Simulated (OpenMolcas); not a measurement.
# Single-point calculation, with input and output: C₂H₅AlF (part 1 of 3)

C₂H₅AlF, multiplicity 2, computed with B3LYP/6-31G*, UKS (OpenMolcas 26.06).

A bond length was changed on purpose from its optimised value.

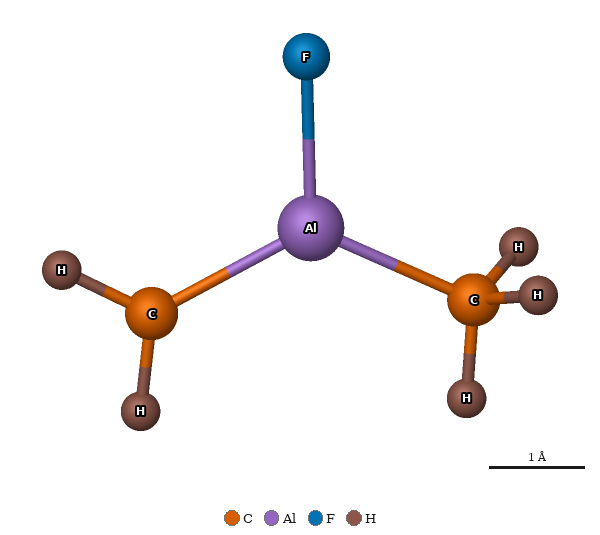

Fig. 1: The structure (ball-and-stick view, seen at a tilt). Sticks mark near contacts. Bond lengths as drawn: Al–C 1.92 to 1.94 Å, Al–F 1.91 Å and C–H 1.09 Å.

Input file
```
>>> EXPORT MOLCAS_PRINT=2
&gateway
baslib
$CurrDir
coord
mol.xyz
basis
6-31Gs
group
NoSym
&seward
gridinput
Grid=UltraFine
End of Grid
&scf
uhf
spin
2
ksdft
B3LYP
thresholds
1e-10 1e-07 1e-07 1e-05
prorbitals
1 2
```

File mol.xyz
```
9

C     -0.665343     1.734585    -0.620796
Al    -0.091743    -0.081615    -0.397296
C      0.628157    -0.855215     1.228504
F     -0.253200    -1.209400    -1.924700
H     -1.065743     2.136285    -1.549596
H     -0.627943     2.483885     0.168204
H      0.011757    -1.692715     1.569804
H      1.632257    -1.256315     1.059304
H      0.688957    -0.129215     2.042904
```

Launch command:
```bash
export MOLCAS_MEM=1860
pymolcas job.input > job.log
```

What the program printed
```
--- Start Module: gateway ---

                                              &GATEWAY

                       available to each process: 1.9 GB of memory, 1 thread

 Basis Set     1 Label: C.6-31GS
 Basis set is read from library:.
 basistype.tbl is not found

 Basis Set     2 Label: AL.6-31GS
 Basis set is read from library:.
 basistype.tbl is not found

 Basis Set     3 Label: C.6-31GS
 Basis set is read from library:.
 basistype.tbl is not found

 Basis Set     4 Label: F.6-31GS
 Basis set is read from library:.
 basistype.tbl is not found

 Basis Set     5 Label: H.6-31GS
 Basis set is read from library:.
 basistype.tbl is not found

++    Symmetry information:
      ---------------------

                    Character Table for C1

                             E
                    a        1  x, y, xy, Rz, z, xz, Ry, yz, Rx, I
--

++    Basis set information:
      ----------------------

      Basis set label: C.6-31GS.........

      Electronic valence basis set:
      ------------------
      Associated Effective Charge   6.000000 au
      Associated Actual Charge      6.000000 au
      Nuclear Model: Point charge

      Shell  nPrim  nBasis  Cartesian Spherical Contaminant
         s      10       3        X
         p       4       2        X
         d       1       1        X

      Basis set label: AL.6-31GS.........

      Electronic valence basis set:
      ------------------
      Associated Effective Charge  13.000000 au
      Associated Actual Charge     13.000000 au
      Nuclear Model: Point charge

      Shell  nPrim  nBasis  Cartesian Spherical Contaminant
         s      16       4        X
         p      10       3        X
         d       1       1        X

      Basis set label: C.6-31GS.........

      Electronic valence basis set:
      ------------------
      Associated Effective Charge   6.000000 au
      Associated Actual Charge      6.000000 au
      Nuclear Model: Point charge

      Shell  nPrim  nBasis  Cartesian Spherical Contaminant
         s      10       3        X
         p       4       2        X
         d       1       1        X

      Basis set label: F.6-31GS.........

      Electronic valence basis set:
      ------------------
      Associated Effective Charge   9.000000 au
      Associated Actual Charge      9.000000 au
      Nuclear Model: Point charge

      Shell  nPrim  nBasis  Cartesian Spherical Contaminant
         s      10       3        X
         p       4       2        X
         d       1       1        X

      Basis set label: H.6-31GS.........

      Electronic valence basis set:
      ------------------
      Associated Effective Charge   1.000000 au
      Associated Actual Charge      1.000000 au
      Nuclear Model: Point charge

      Shell  nPrim  nBasis  Cartesian Spherical Contaminant
         s       4       2        X
--

++    Molecular structure info:
      -------------------------

                    ************************************************
                    **** Cartesian Coordinates / bohr, angstrom ****
                    ************************************************

     Center  Label                x              y              z                     x              y              z
        1      C1              -1.257316       3.277891      -1.173134             -0.665343       1.734585      -0.620796
        2      AL2             -0.173369      -0.154230      -0.750781             -0.091743      -0.081615      -0.397296
        3      C3               1.187045      -1.616122       2.321536              0.628157      -0.855215       1.228504
        4      F4              -0.478479      -2.285435      -3.637156             -0.253200      -1.209400      -1.924700
        5      H5              -2.013962       4.036994      -2.928312             -1.065743       2.136285      -1.549596
        6      H6              -1.186640       4.693862       0.317859             -0.627943       2.483885       0.168204
        7      H7               0.022218      -3.198768       2.966500              0.011757      -1.692715       1.569804
        8      H8               3.084519      -2.374091       2.001794              1.632257      -1.256315       1.059304
        9      H9               1.301940      -0.244181       3.860529              0.688957      -0.129215       2.042904

                    ***************************************
                    *    InterNuclear Distances / bohr    *
                    ***************************************

               1 C1            2 AL2           3 C3            4 F4            5 H5            6 H6
    1 C1       0.000000
    2 AL2      3.623917        0.000000
    3 C3       6.491455        3.664285        0.000000
    4 F4       6.134214        3.600873        6.223179        0.000000
    5 H5       2.056550        5.069101        8.352549        6.544713        0.000000
    6 H6       2.057434        5.066824        7.033136        8.053212        3.413732        0.000000
    7 H7       7.792360        4.808912        2.068228        6.685293        9.552543        8.412505
    8 H8       7.802346        4.808148        2.068129        6.670875        9.560464        8.428191
    9 H9       6.655265        4.842397        2.064927        7.971944        8.684010        6.567177

               7 H7            8 H8            9 H9
    7 H7       0.000000
    8 H8       3.314881        0.000000
    9 H9       3.341641        3.342005        0.000000

                    *******************************************
                    *    InterNuclear Distances / angstrom    *
                    *******************************************

               1 C1            2 AL2           3 C3            4 F4            5 H5            6 H6
    1 C1       0.000000
    2 AL2      1.917694        0.000000
    3 C3       3.435130        1.939056        0.000000
    4 F4       3.246086        1.905500        3.293165        0.000000
    5 H5       1.088280        2.682453        4.419978        3.463313        0.000000
    6 H6       1.088747        2.681248        3.721775        4.261576        1.806469        0.000000
    7 H7       4.123540        2.544767        1.094459        3.537705        5.054988        4.451706
    8 H8       4.128824        2.544362        1.094407        3.530075        5.059180        4.460007
    9 H9       3.521814        2.562486        1.092712        4.218571        4.595380        3.475200

               7 H7            8 H8            9 H9
    7 H7       0.000000
    8 H8       1.754159        0.000000
    9 H9       1.768320        1.768513        0.000000

                    **************************************
                    *    Valence Bond Angles / degree    *
                    **************************************
                          Atom centers                 Phi
                      5 H5       1 C1       6 H6       112.15
                      7 H7       3 C3       8 H8       106.53
                      7 H7       3 C3       9 H9       107.90
                      8 H8       3 C3       9 H9       107.92
--

            Nuclear Potential Energy            138.32835436 au

--- Stop Module: gateway /rc=_RC_ALL_IS_WELL_ ---

--- Start Module: seward ---

                                              &SEWARD

                       available to each process: 1.9 GB of memory, 1 thread

               SEWARD will generate:
                  Multipole Moment integrals up to order  2
                  Kinetic Energy integrals
                  Nuclear Attraction integrals (point charge)
                  One-Electron Hamiltonian integrals
                  Velocity integrals
                  Orbital angular momentum around ( -0.1785  -0.3293  -0.9239 )
                  Velocity quadrupole around ( -0.1785  -0.3293  -0.9239 )
                  Two-Electron Repulsion integrals

                   Integrals are discarded if absolute value <: 1.00E-14
                   Integral cutoff threshold is set to       <: 1.00E-16

            Nuclear Potential Energy            138.32835436 au

      Basis set specifications :
      Symmetry species         a
      Basis functions           74

--- Stop Module: seward /rc=_RC_ALL_IS_WELL_ ---
--- Module seward spent 1 second ---

--- Start Module: scf ---

                                                &SCF

                       available to each process: 1.9 GB of memory, 1 thread

++    Input section:
      --------------

      Header of the integral files:

      Cartesian coordinates in angstrom:
      -----------------------------------------------------
      No.  Label        X            Y            Z
      -----------------------------------------------------
       1   C1        -0.66534300   1.73458500  -0.62079600
       2   AL2       -0.09174300  -0.08161500  -0.39729600
       3   C3         0.62815700  -0.85521500   1.22850400
       4   F4        -0.25320000  -1.20940000  -1.92470000
       5   H5        -1.06574300   2.13628500  -1.54959600
       6   H6        -0.62794300   2.48388500   0.16820400
       7   H7         0.01175700  -1.69271500   1.56980400
       8   H8         1.63225700  -1.25631500   1.05930400
       9   H9         0.68895700  -0.12921500   2.04290400
      -----------------------------------------------------
      Nuclear repulsion energy =  138.32835436
--

++    Orbital specifications:
      -----------------------

      Symmetry species               1
                                     a
      Frozen orbitals                0
      Occupied orbitals alpha       20
      Occupied orbitals beta        19
      Secondary orbitals alpha      54
      Secondary orbitals beta       55
      Deleted orbitals               0
      Total number of orbitals      74
      Number of basis functions     74
--

      Molecular charge                           0.000

      Numerical integration parameters
      --------------------------------
      Radial quadrature type:                         MHL
      Size of radial grid:                            99
      Lebedev angular grid:                           41
      Angular grid pruned with the crowding factor:  1.00E+10
                                 and fading factor:  1.00E+01
      Screening threshold for integral computation:   1.00E-11
      Radial quadrature accuracy:                     1.00E-25
      Maximum batch size:                             128
      AO values are stored on disk
      The same grid will be used for all iterations.

      DFT functional specifications
      -----------------------------
      Using Libxc version: 6.2.2
      Please cite the following reference:
      S. Lehtola, C. Steigemann, M. J.T. Oliveira, and M. A.L. Marques.,  SoftwareX 7, 1–5 (2018) doi:10.1016/j.softx.2017.11.002

      * B3LYP

++    Optimization specifications:
      ----------------------------

      SCF Algorithm: Conventional USCF
      D(i)-D(i-1) density differences are used
      Number of density matrices in core                 5
      Maximum number of NDDO SCF iterations            400
      Maximum number of HF SCF iterations              400
      Threshold for SCF energy change             1.00E-10
      Threshold for density matrix                1.00E-07
      Threshold for Fock matrix                   1.00E-07
      Threshold for linear dependence             1.00E-09
      Threshold at which DIIS is turned on        1.50E-01
      Maximum depth in the DIIS procedure                5
      Maximum depth in the BFGS Hessian update          30
      Threshold at which QNR/C2DIIS is turned on  7.50E-02
      Threshold for Norm(delta) (QNR/C2DIIS)      1.00E-05
      All orbitals punched on: UHFORB
--

      Input vectors read from INPORB
      Orbital file label: *Guess orbitals

++ Convergence information
                               UHF B3LYP      iterations: Energy and convergence statistics

Iter     Tot. B3LYP      One-elec.       Two-elec.     Energy      Max Dij or  Max Fij      DNorm      TNorm      AccCon     Time
         Energy          Energy          Energy        Change      Delta Norm                                                in Sec.
   1  -421.189385077  -890.569295298   331.051555860   0.00E+00    8.21E-01*   1.72E-01*    7.48E+00   2.02E+02   None         2.
   2  -419.959519201  -885.403232360   327.115358798   1.23E+00*   2.23E-01*   1.02E-01*    3.81E+00   2.01E+02   EDIIS        2.
   3  -421.486648786  -892.353920888   332.538917741  -1.53E+00*   1.25E-01*   3.76E-02*    1.63E+00   2.02E+02   EDIIS        2.
   4  -421.480279004  -891.705838851   331.897205486   6.37E-03*   1.51E-01*   2.20E-02*    7.58E-01   2.02E+02   c2DIIS       2.
   5  -421.504450355  -891.484835602   331.652030886  -2.42E-02*   4.81E-02*   6.31E-03*    2.62E-01   2.02E+02   c2DIIS       2.
   6  -421.504891521  -891.845169559   332.011923677  -4.41E-04*   4.56E-02*   3.99E-03*    7.01E-02   2.02E+02   QNRc2DIIS    2.
   7  -421.504771815  -891.597723560   331.764597384   1.20E-04*   2.55E-02*   5.81E-03*    5.77E-02   2.02E+02   QNRc2DIIS    2.
   8  -421.505023615  -891.732967511   331.899589535  -2.52E-04*   7.21E-03*   8.16E-04*    3.42E-02   2.02E+02   QNRc2DIIS    2.
   9  -421.505021632  -891.738457384   331.905081391   1.98E-06*   4.04E-03*   8.89E-04*    9.77E-03   2.02E+02   QNRc2DIIS    2.
  10  -421.505027559  -891.739947275   331.906565355  -5.93E-06*   6.18E-04*   8.43E-05*    5.51E-03   2.02E+02   QNRc2DIIS    2.
  11  -421.505027659  -891.735978164   331.902596144  -1.00E-07*   2.01E-04*   1.97E-05*    1.17E-03   2.02E+02   QNRc2DIIS    2.
  12  -421.505027661  -891.736364996   331.902982973  -2.60E-09*   9.19E-05*   1.05E-05*    2.65E-04   2.02E+02   QNRc2DIIS    2.
  13  -421.505027664  -891.736415258   331.903033233  -2.44E-09*   2.00E-05*   1.11E-06*    1.55E-04   2.02E+02   QNRc2DIIS    2.
  14  -421.505027664  -891.736385938   331.903003914  -4.63E-11    2.93E-06    2.51E-07*    2.86E-05   2.02E+02   QNRc2DIIS    2.
  15  -421.505027664  -891.736387636   331.903005611  -5.68E-13    1.01E-06    9.99E-08     4.65E-06   2.02E+02   QNRc2DIIS    2.

       Convergence after  15 Iterations
--
```

The OpenMolcas run behind this (9 atoms in its input) took 31 s of wall time on one thread of Arm Neoverse V1. The host was shared, so the time is rough.
